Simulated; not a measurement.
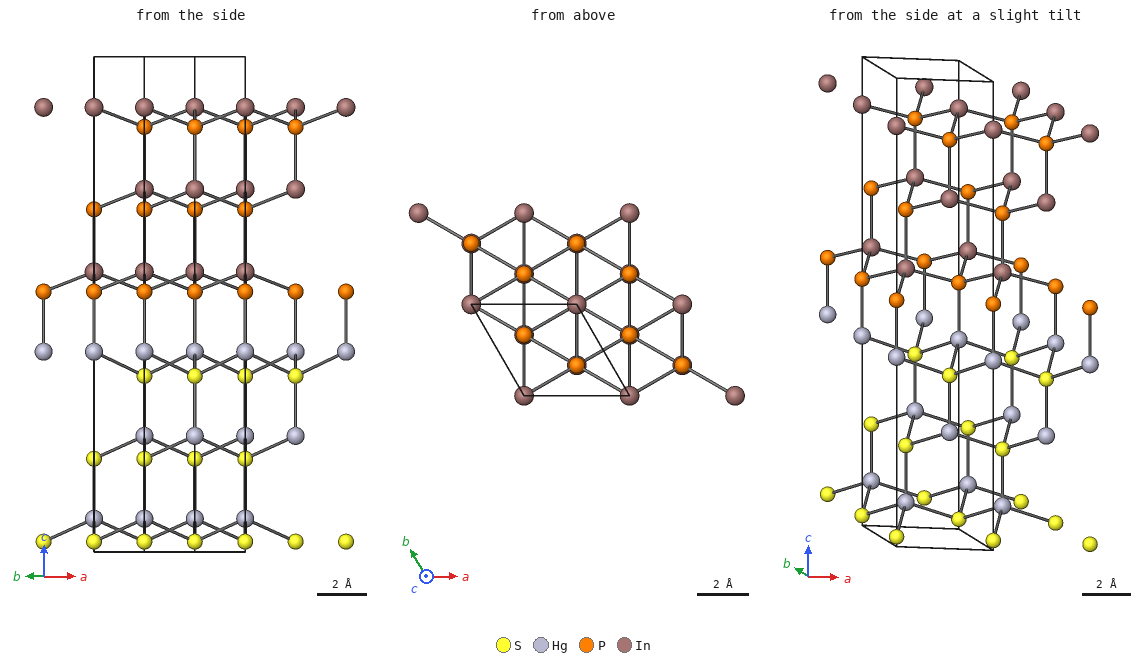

A ball-and-stick picture of a periodic stack of two materials, seen from the side, from above and from the side at a slight tilt; the box is the simulation cell in a reduced setting, and 2×2 cells are drawn in the plane (a layer on the cell's face shows at both ends).

What are the two materials, and along which planes are they stacked?

HgS (1 1 1) (F-43m, 6 atoms) and InP (1 1 1) (F-43m, 6 atoms).

Give the in-plane cell and the period of the stack.

The in-plane vectors are 4.16 and 4.16 Å long, those of HgS, to which InP is strained; the stack repeats after 20.4 Å.

The atoms and the stacking vector were relaxed with DFT PBEsol, scalar-relativistic, plane waves, PAW, the in-plane cell held. The two parents, named as they started, are listed structures, not always the stable forms, and thin layers can change their stacking on relaxation.

The PBEsol cell relaxation behind this (12 atoms in its input) needed 18 min (wall time) on one thread (processor not recorded). The program was a development build.
